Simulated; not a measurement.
# Lattice vibrations of W along high-symmetry lines

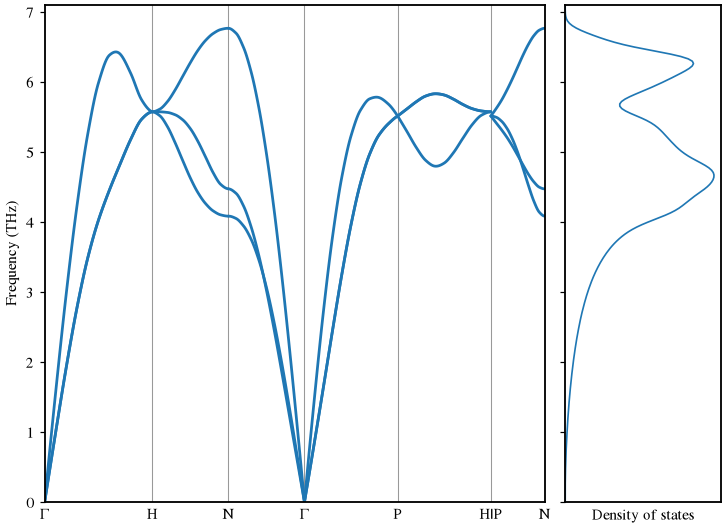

Tungsten (W), cubic, space group Im3̄m (No. 229), with a = 3.135 Å. The phonons were computed with LDA by density-functional perturbation theory on 4 × 4 × 4 wavevectors, at the computed lattice constants. The density of states beside it is slightly smoothed.

There is one atom in the primitive cell, so all three branches are acoustic. On the lines shown the spectrum ends at 6.77 THz, at N. Half of the modes lie below 4.83 THz. The slopes of the acoustic branches next to Γ give speeds of sound towards H of 3.1 km/s for the two transverse waves and 4.8 km/s for the longitudinal one. Along Γ–H, for example, the two lowest branches coincide: they are the transverse acoustic pair, which reaches 5.57 THz at H. At 300 K the thermal energy kT corresponds to 6.25 THz; the harmonic heat capacity then reaches 95 % of the classical 3R per mole of atoms.

Run time: 3.8 min on 4 threads of Arm Neoverse V2, shared host (DFPT phonons, LDA, W, 1 atom, k-mesh 24×24×24, cutoff 420 eV, q-mesh 4×4×4).
